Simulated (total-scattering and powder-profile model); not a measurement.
# How far must one measure? G(r) of CsO₂ and the range of Q

CsO₂ (space group Cmmm, No. 65), a = 4.794 Å, b = 6.539 Å and c = 4.008 Å (computed by DFT). G(r) was computed from the structure for neutrons, with the data cut at Q = 8 and 30 Å⁻¹.

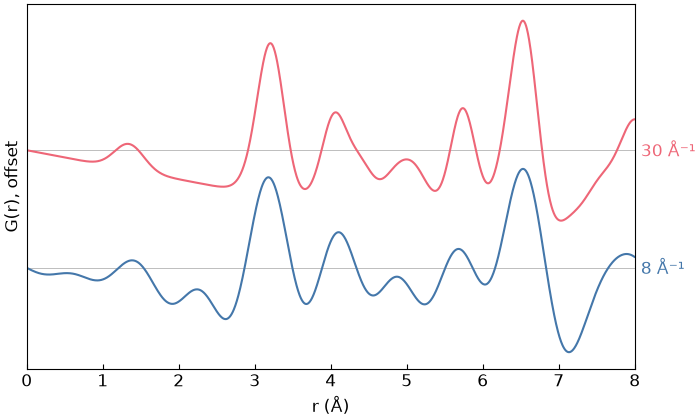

Two distances can be told apart only if they differ by about π/Q_max, which is 0.39 Å at 8 Å⁻¹ and 0.10 Å at 30 Å⁻¹. Thermal motion sets another limit: the pairs at the first distance alone give a peak about 0.46 Å wide, however far the data go. The cut also leaves ripples around every peak, with a period of about 2π/Q_max, 0.79 Å in the lowest curve. They are no distances, though they look like small peaks. The structure is taken as given: this run doesn't tell whether it is the form that the compound takes at room conditions.
